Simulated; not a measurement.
## C₂H₄OS: single-point calculation

C₂H₄OS, computed with RKS PBE0-D4/def2-TZVPP.

The geometry comes from this level: PBE0-D4/def2-TZVP.

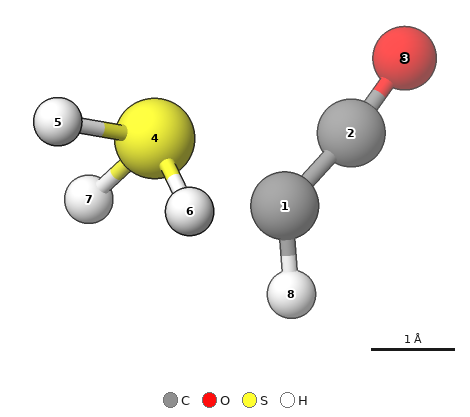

*The input geometry (ball-and-stick view, seen at a tilt; atoms are numbered from 1 in the order of the input).*

Input:
```yaml
crystal:
  periodic: [false, false, false]
  atoms:
    - {symbol: C, position_ang: [-0.234002, -0.867538, 0.129951]}
    - {symbol: C, position_ang: [0.845834, -1.567105, 0.206608]}
    - {symbol: O, position_ang: [1.901084, -2.073178, 0.256061]}
    - {symbol: S, position_ang: [0.084622, 1.215558, -0.175255]}
    - {symbol: H, position_ang: [-0.063874, 2.651178, -0.377869]}
    - {symbol: H, position_ang: [-0.723648, 1.355430, 0.881615]}
    - {symbol: H, position_ang: [-0.767036, 1.057984, -1.194908]}
    - {symbol: H, position_ang: [-1.234718, -1.264178, 0.208523]}
basis:
  gaussian: {orbitals: def2-TZVPP}
hamiltonian: {xc: pbe0, dispersion: d4}
output: {orbitals: {seedname: orbitals}}
```

Hardware: 2 threads of Arm Neoverse V2, 95 GiB of memory available, shared host.

Run as:
```bash
dft run in.yaml --threads 2 --pin off --events-out ev --progress --plain --max-ram 4352MiB
```

Output:
```
Functional definition: PBE0
  name "PBE0"
  cite "Adamo & Barone, J. Chem. Phys. 110, 6158 (1999) doi:10.1063/1.478522"
  cite "Perdew, Burke & Ernzerhof, Phys. Rev. Lett. 77, 3865 (1996) doi:10.1103/PhysRevLett.77.3865"
  parent pbe
  parameter a = 0.25
  parameter kappa = 0.804
  parameter beta = 0.06672455060314922
  exchange = (1 - a)*pbe_x(kappa = kappa, mu = beta*pi^2/3) + a*exact_x
  correlation = pbe_c(beta = beta)
1062 factors; their error is unknown
mean field evaluation 1: about -15003.8872 eV, gradient 5.5e1 eV
mean field evaluation 2: about -14955.6976 eV, gradient 1.1e2 eV
mean field evaluation 4: about -15010.4102 eV, gradient 1.6e1 eV
mean field evaluation 8: about -15011.0421 eV, gradient 8.9e-2 eV
mean field evaluation 16: about -15011.0651 eV, gradient 4.2e-5 eV
mean field -15011.06514745 eV, -551.6464693035 hartree, gradient 4.2e-5 eV, S^2 0.000000; 0 other end points of the search recorded, 0 dependent functions left out
reference -15011.06517317 eV, -551.6464702484 hartree; 20, 20 occupied and 171, 171 virtual orbitals, 1062 factors
Total energy: -15011.18307958 eV, -551.6508032292 hartree
```

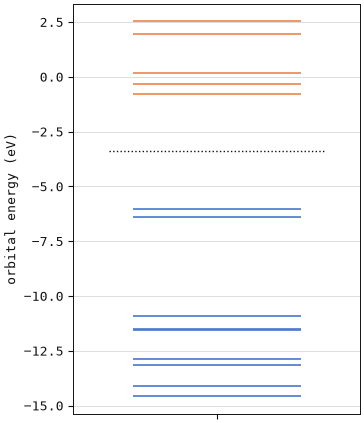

*Orbital energies near the frontier; the dotted line parts filled from empty levels, and levels within 0.02 eV of each other stand side by side.*

Highest filled −6.02 eV, lowest empty −0.76 eV, 5.26 eV apart.

Summary:

- outcome: converged
- total energy: −15011.1831 eV
- mean-field energy: −15011.0652 eV
- dispersion energy: −0.1179 eV
- SCF solution under orbital rotations: stable
- HOMO: −6.02 eV
- LUMO: −0.76 eV
- wall time: 2.5 s (CPU time 4.8 s)
- peak memory: 0.33 GiB
